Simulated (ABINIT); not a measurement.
# Beyond one shot: CuI (Marshite), part 4 of 4

How far does self-consistency move the gap of CuI (Marshite)?

ABINIT 10.8.3; PBE and many-body steps on it, plane waves. Known limits of the many-body steps: not at the basis limit; d shell near the gap, gap tends to lie low; no spin-orbit coupling.

So far. Step 20 (QSGW, cycle 6): Against the cycle before, the gap moves by −0.024 eV.

The database entry behind the starting cell differs from later determinations by our own check (about 0.15 % long (mineral sample)), so it need not match the best structure at ambient conditions.

In doubt: a PseudoDojo file used here is known to give poor structures and forces, which bears on pressures, cells, forces and phonons.

## 22. Screening, 4×4×4 mesh, 139 bands, screening to 163.3 eV

This step: RPA screening on PBE from quasiparticle energies and orbitals, plane waves, norm-conserving pseudopotentials.

The input, run.abi:

```
acell 3*1.0 Angstrom
rprim 
  0.000000000000 3.031500000000 3.031500000000
  3.031500000000 -0.000000000000 3.031500000000
  3.031500000000 3.031500000000 0.000000000000
ntypat 2
znucl 29 53
natom 2
typat 1 2
xred 
  0.250000000000 0.250000000000 0.250000000000
  0.000000000000 0.000000000000 0.000000000000
pp_dirpath "pseudos"
pseudos "Cu.upf, I.upf"
ecut 42
ngkpt 4 4 4
nshiftk 1
shiftk 0 0 0
kptopt 1
chksymbreak 0
istwfk *1
occopt 1
irdwfk 1
optdriver 3
nband 139
ecuteps 6
inclvkb 2
awtr 1
symchi 1
irdqps 1
gwcalctyp 28
nqptdm 7
qptdm 
  0.2500000000 0.0000000000 0.0000000000
  0.5000000000 0.0000000000 0.0000000000
  0.2500000000 0.2500000000 0.0000000000
  0.5000000000 0.2500000000 0.0000000000
  -0.2500000000 0.2500000000 0.0000000000
  0.5000000000 0.5000000000 0.0000000000
  -0.2500000000 0.5000000000 0.2500000000
indata_prefix "in"
outdata_prefix "out"
tmpdata_prefix "tmp"
```

The input, mrgscr.stdin:

```
2
merged
q0_SCR
out_SCR
1
```

The run is started by

```bash
$ OMP_NUM_THREADS=1 mpirun -n 4 abinit run.abi > log; mrgscr < mrgscr.stdin
```

The log of the run:

```text
.Version 10.8.3 of ABINIT. v10.8.2 released Aug 2026.

 Symmetries : space group F-4 3 m (#216); Bravais cF (face-center cubic)
[... echo of the input left out ...]
== DATASET  1 ==================================================================
-   mpi_nproc: 4, omp_nthreads: 1 (-1 if OMP is not activated)

--- !DatasetInfo
iteration_state: {dtset: 1, }
dimensions: {natom: 2, nkpt: 8, mband: 139, nsppol: 1, nspinor: 1, nspden: 1, mpw: 4916, }
cutoff_energies: {ecut:  42.0, pawecutdg:  -1.0, }
[...]
q-point number  1        q = ( 0.250000, 0.000000, 0.000000) [r.l.u.]
--------------------------------------------------------------------------------
[... chi0 elements left out ...]
  Average fulfillment of the sum rule on Im[epsilon] for q-point    2 :     69.91  [%]

--------------------------------------------------------------------------------
  q-point number  2        q = ( 0.500000, 0.000000, 0.000000) [r.l.u.]
--------------------------------------------------------------------------------
[... chi0 elements left out ...]
  Average fulfillment of the sum rule on Im[epsilon] for q-point    3 :     64.58  [%]

 [... 5 further q-points ...]
```

Wall time 40 s (4 MPI ranks of Arm Neoverse V1, shared host); peak memory 1.1 GiB.

This step gave:

```yaml
plasma_frequency: 25.37 eV
plane_waves_in_the_screening_matrix: 259
```

This screening reads the quasiparticle levels of the cycle before.

## 23. QSGW, cycle 7

This step: QSGW on PBE, plane waves, norm-conserving pseudopotentials.

Changes to run.abi since step 22:

```diff
@@ -23,12 +23,10 @@
 irdwfk 1
-optdriver 3
+optdriver 4
 nband 139
-ecuteps 6
-inclvkb 2
-awtr 1
-symchi 1
-irdqps 1
 gwcalctyp 28
-nqptdm 7
-qptdm 
+ecutsigx 42
+symsigma 0
+nkptgw 8
+kptgw 
+  0.0000000000 0.0000000000 0.0000000000
   0.2500000000 0.0000000000 0.0000000000
@@ -40,2 +38,16 @@
   -0.2500000000 0.5000000000 0.2500000000
+bdgw 
+  6 23
+  6 23
+  6 23
+  6 23
+  6 23
+  6 23
+  6 23
+  6 23
+ecuteps 6
+irdscr 1
+ppmodel 1
+irdqps 1
+rhoqpmix 0.3
 indata_prefix "in"
```

The run is started by

```bash
$ OMP_NUM_THREADS=1 mpirun -n 4 abinit run.abi > log
```

The log of the run:

```text
.Version 10.8.3 of ABINIT. v10.8.2 released Aug 2026.

 Symmetries : space group F-4 3 m (#216); Bravais cF (face-center cubic)
[... echo of the input left out ...]
== DATASET  1 ==================================================================
-   mpi_nproc: 4, omp_nthreads: 1 (-1 if OMP is not activated)

--- !DatasetInfo
iteration_state: {dtset: 1, }
dimensions: {natom: 2, nkpt: 8, mband: 139, nsppol: 1, nspinor: 1, nspden: 1, mpw: 4916, }
cutoff_energies: {ecut:  42.0, pawecutdg:  -1.0, }
[...]
.  kptgw no:  3; Maximum DeltaE = (  -0.010  -0.005) for band index:  4
[...]
.  kptgw no:  7; Maximum DeltaE = (  -0.005   0.000) for band index:  5
.  kptgw no:  8; Maximum DeltaE = (  -0.001   0.003) for band index:  5

== END DATASET(S) ==============================================================
================================================================================

 -outvars: echo values of variables after computation  --------
           etotal      0.0000000000E+00
            nband         139
             nkpt           8
          spgroup         216
 [... the other variables as echoed above ...]

 Calculation completed.
```

Elapsed: 7.4 min, on 4 MPI ranks; peak memory 1.9 GiB; 29 min of CPU time.

Numbers from this step:

```
quasiparticle gap on the mesh                         : 2.397 eV
gap of the density functional on the mesh             : 1.093 eV
k of the valence top                                  : 0, 0, 0
k of the conduction bottom                            : 0, 0, 0
least direct quasiparticle gap on the computed points : 2.397 eV
```

Against the cycle before, the gap moves by −0.026 eV.

## 24. Screening, 4×4×4 mesh, 139 bands, screening to 163.3 eV

This step: RPA screening on PBE, plane waves, norm-conserving pseudopotentials.

The input, run.abi:

```
acell 3*1.0 Angstrom
rprim 
  0.000000000000 3.031500000000 3.031500000000
  3.031500000000 -0.000000000000 3.031500000000
  3.031500000000 3.031500000000 0.000000000000
ntypat 2
znucl 29 53
natom 2
typat 1 2
xred 
  0.250000000000 0.250000000000 0.250000000000
  0.000000000000 0.000000000000 0.000000000000
pp_dirpath "pseudos"
pseudos "Cu.upf, I.upf"
ecut 42
ngkpt 4 4 4
nshiftk 1
shiftk 0 0 0
kptopt 1
chksymbreak 0
istwfk *1
occopt 1
irdwfk 1
optdriver 3
nband 139
ecuteps 6
inclvkb 2
awtr 1
symchi 1
gwcalctyp 28
mbpt_sciss 1.496 eV
nqptdm 1
qptdm 
  0 0 0
indata_prefix "in"
outdata_prefix "out"
tmpdata_prefix "tmp"
```

The log of the run:

```text
.Version 10.8.3 of ABINIT. v10.8.2 released Aug 2026.

 Symmetries : space group F-4 3 m (#216); Bravais cF (face-center cubic)
[... echo of the input left out ...]
== DATASET  1 ==================================================================
-   mpi_nproc: 4, omp_nthreads: 1 (-1 if OMP is not activated)

--- !DatasetInfo
iteration_state: {dtset: 1, }
dimensions: {natom: 2, nkpt: 8, mband: 139, nsppol: 1, nspinor: 1, nspden: 1, mpw: 4916, }
cutoff_energies: {ecut:  42.0, pawecutdg:  -1.0, }
[...]
[... chi0 elements left out ...]
 For q-point:  0.000010 0.000020 0.000030
  dielectric constant =   6.8904
  dielectric constant without local fields =   7.4011

  Average fulfillment of the sum rule on Im[epsilon] for q-point    1 :     58.34  [%]
[... wings left out ...]
== END DATASET(S) ==============================================================
================================================================================

 -outvars: echo values of variables after computation  --------
           etotal      0.0000000000E+00
            nband         139
             nkpt           8
          spgroup         216
 [... the other variables as echoed above ...]

 Calculation completed.
```

The job ended after 9.8 s (4 MPI ranks; peak memory 1.2 GiB).

Numbers from this step:

* ε∞ with local fields, on this mesh, along the program's q direction: 6.890
* the same without local fields: 7.401
* plasma frequency: 25.37 eV
* plane waves in the screening matrix: 259

This screening uses the functional's bands under a rigid shift, the mean opening of the cycle before.

## 25. Screening, 4×4×4 mesh, 139 bands, screening to 163.3 eV

This step: RPA screening on PBE from quasiparticle energies and orbitals, plane waves, norm-conserving pseudopotentials.

Changes to run.abi since step 24:

```diff
@@ -29,7 +29,13 @@
 symchi 1
+irdqps 1
 gwcalctyp 28
-mbpt_sciss 1.496 eV
-nqptdm 1
+nqptdm 7
 qptdm 
-  0 0 0
+  0.2500000000 0.0000000000 0.0000000000
+  0.5000000000 0.0000000000 0.0000000000
+  0.2500000000 0.2500000000 0.0000000000
+  0.5000000000 0.2500000000 0.0000000000
+  -0.2500000000 0.2500000000 0.0000000000
+  0.5000000000 0.5000000000 0.0000000000
+  -0.2500000000 0.5000000000 0.2500000000
 indata_prefix "in"
```

mrgscr.stdin is that of step 22.

The run is started by

```bash
$ OMP_NUM_THREADS=1 mpirun -n 4 abinit run.abi > log; mrgscr < mrgscr.stdin
```

The log of the run:

```text
.Version 10.8.3 of ABINIT. v10.8.2 released Aug 2026.

 Symmetries : space group F-4 3 m (#216); Bravais cF (face-center cubic)
[... echo of the input left out ...]
== DATASET  1 ==================================================================
-   mpi_nproc: 4, omp_nthreads: 1 (-1 if OMP is not activated)

--- !DatasetInfo
iteration_state: {dtset: 1, }
dimensions: {natom: 2, nkpt: 8, mband: 139, nsppol: 1, nspinor: 1, nspden: 1, mpw: 4916, }
cutoff_energies: {ecut:  42.0, pawecutdg:  -1.0, }
[...]
q-point number  1        q = ( 0.250000, 0.000000, 0.000000) [r.l.u.]
--------------------------------------------------------------------------------
[... chi0 elements left out ...]
  Average fulfillment of the sum rule on Im[epsilon] for q-point    2 :     69.90  [%]

--------------------------------------------------------------------------------
  q-point number  2        q = ( 0.500000, 0.000000, 0.000000) [r.l.u.]
--------------------------------------------------------------------------------
[... chi0 elements left out ...]
  Average fulfillment of the sum rule on Im[epsilon] for q-point    3 :     64.58  [%]

 [... 5 further q-points ...]
```

Run time: 40 s. Hardware: 4 MPI ranks; peak memory 1.1 GiB; 2.6 min of CPU time.

Numbers from this step:

```yaml
plasma_frequency: 25.37 eV
plane_waves_in_the_screening_matrix: 259
```

This screening reads the quasiparticle levels of the cycle before.

## 26. QSGW, cycle 8

This step: QSGW on PBE, plane waves, norm-conserving pseudopotentials.

Changes to run.abi since step 25:

```diff
@@ -23,12 +23,10 @@
 irdwfk 1
-optdriver 3
+optdriver 4
 nband 139
-ecuteps 6
-inclvkb 2
-awtr 1
-symchi 1
-irdqps 1
 gwcalctyp 28
-nqptdm 7
-qptdm 
+ecutsigx 42
+symsigma 0
+nkptgw 8
+kptgw 
+  0.0000000000 0.0000000000 0.0000000000
   0.2500000000 0.0000000000 0.0000000000
@@ -40,2 +38,16 @@
   -0.2500000000 0.5000000000 0.2500000000
+bdgw 
+  6 23
+  6 23
+  6 23
+  6 23
+  6 23
+  6 23
+  6 23
+  6 23
+ecuteps 6
+irdscr 1
+ppmodel 1
+irdqps 1
+rhoqpmix 0.3
 indata_prefix "in"
```

The run is started by

```bash
$ OMP_NUM_THREADS=1 mpirun -n 4 abinit run.abi > log
```

The log of the run:

```text
.Version 10.8.3 of ABINIT. v10.8.2 released Aug 2026.

 Symmetries : space group F-4 3 m (#216); Bravais cF (face-center cubic)
[... echo of the input left out ...]
== DATASET  1 ==================================================================
-   mpi_nproc: 4, omp_nthreads: 1 (-1 if OMP is not activated)

--- !DatasetInfo
iteration_state: {dtset: 1, }
dimensions: {natom: 2, nkpt: 8, mband: 139, nsppol: 1, nspinor: 1, nspden: 1, mpw: 4916, }
cutoff_energies: {ecut:  42.0, pawecutdg:  -1.0, }
[...]
.  kptgw no:  3; Maximum DeltaE = (  -0.009  -0.001) for band index:  3
[...]
.  kptgw no:  7; Maximum DeltaE = (   0.004   0.000) for band index: 13
.  kptgw no:  8; Maximum DeltaE = (  -0.008  -0.000) for band index: 18

== END DATASET(S) ==============================================================
================================================================================

 -outvars: echo values of variables after computation  --------
           etotal      0.0000000000E+00
            nband         139
             nkpt           8
          spgroup         216
 [... the other variables as echoed above ...]

 Calculation completed.
```

Wall time 7.3 min (4 MPI ranks); peak memory 1.9 GiB.

Numbers from this step:

```
quasiparticle gap on the mesh                         : 2.385 eV
gap of the density functional on the mesh             : 1.093 eV
k of the valence top                                  : 0, 0, 0
k of the conduction bottom                            : 0, 0, 0
least direct quasiparticle gap on the computed points : 2.385 eV
```

Against the cycle before, the gap moves by −0.012 eV.

## 27. The runs together

Times are wall times on 4 MPI ranks of Arm Neoverse V1, shared host, good to a factor of about two. A run's time includes the screening step that it read.

```csv
run,mesh,bands,screening cutoff (eV),DFT gap (eV),gap on the mesh (eV),direct (eV),ε∞ used,time
G0W0,4×4×4,139,163.3,1.093,1.598,1.598,10.23,56 s
"QSGW, cycle 1",4×4×4,139,163.3,1.093,1.719,1.719,10.23,8.1 min
"QSGW, cycle 2",4×4×4,139,163.3,1.093,1.992,1.992,8.05,8.2 min
"QSGW, cycle 3",4×4×4,139,163.3,1.093,2.280,2.280,7.47,8.2 min
"QSGW, cycle 4",4×4×4,139,163.3,1.093,2.423,2.423,7.02,8.2 min
"QSGW, cycle 5",4×4×4,139,163.3,1.093,2.447,2.447,6.83,8.2 min
"QSGW, cycle 6",4×4×4,139,163.3,1.093,2.423,2.423,6.82,8.2 min
"QSGW, cycle 7",4×4×4,139,163.3,1.093,2.397,2.397,6.86,8.2 min
"QSGW, cycle 8",4×4×4,139,163.3,1.093,2.385,2.385,6.89,8.1 min
```

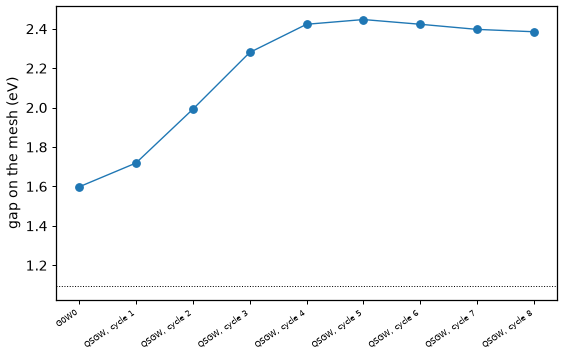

The gap through the cycles; the dotted line is the starting gap.

## 28. What came out

| Property | Result |
| --- | --- |
| G0W0 | 1.598 eV |
| QSGW, cycle 1 | 1.719 eV |
| QSGW, cycle 2 | 1.992 eV |
| QSGW, cycle 3 | 2.280 eV |
| QSGW, cycle 4 | 2.423 eV |
| QSGW, cycle 5 | 2.447 eV |
| QSGW, cycle 6 | 2.423 eV |
| QSGW, cycle 7 | 2.397 eV |
| QSGW, cycle 8 | 2.385 eV |
| known limits | not at the basis limit; d shell near the gap, gap tends to lie low; no spin-orbit coupling |

What this shows: Only the bands that the input lists are updated; the others, empty or deep, keep the functional's energies or take a rigid shift. QSGW ends at 2.38 eV, +0.79 eV from G0W0, after 8 cycles that took 65 min beside the first screening; the last moved the gap by 0.012 eV. Bands and cutoff are finite, so the gap is not at the basis limit. The miss can reach some tenths of an eV and take either sign; the mesh is an error of its own. In the updated screening the q = 0 part is built from Kohn-Sham bands under a rigid shift, the other q from the quasiparticle levels. A d shell, filled or nearly so, lies near the gap. One-shot GW converges very slowly in bands there, not always from below, and on a semilocal start the gap tends to come out low; starts rich in exact exchange can overshoot instead. The many-body steps are scalar-relativistic: spin-orbit coupling is not in them.

[Paths, hosts, dates, memory and timing lines, banners, echoed tables and standing remarks are left out of the program output.]

[Logs are printed without paths, hosts, clocks, repeated set-up lines and the standing remarks that a program may print on its own settings, such as how far it seeks lower states.]

[Runs of the session that timed out or met a known fault of the program may be left out.]

[Hosts, paths, dates, database ids (printed as entryN), source tags and the programs' standing remarks are cut or masked in the printed files.]

[G0W0 gaps are taken among the corrected bands and points alone; a level outside them can change the order at an edge.]

[Where the unnamed code stands beside ABINIT at settings called matched, ABINIT's density can come from a denser mesh and the files from another edition; pairs whose starting gaps differed by over 0.03 eV were left out, so agreement reads better than it is.]
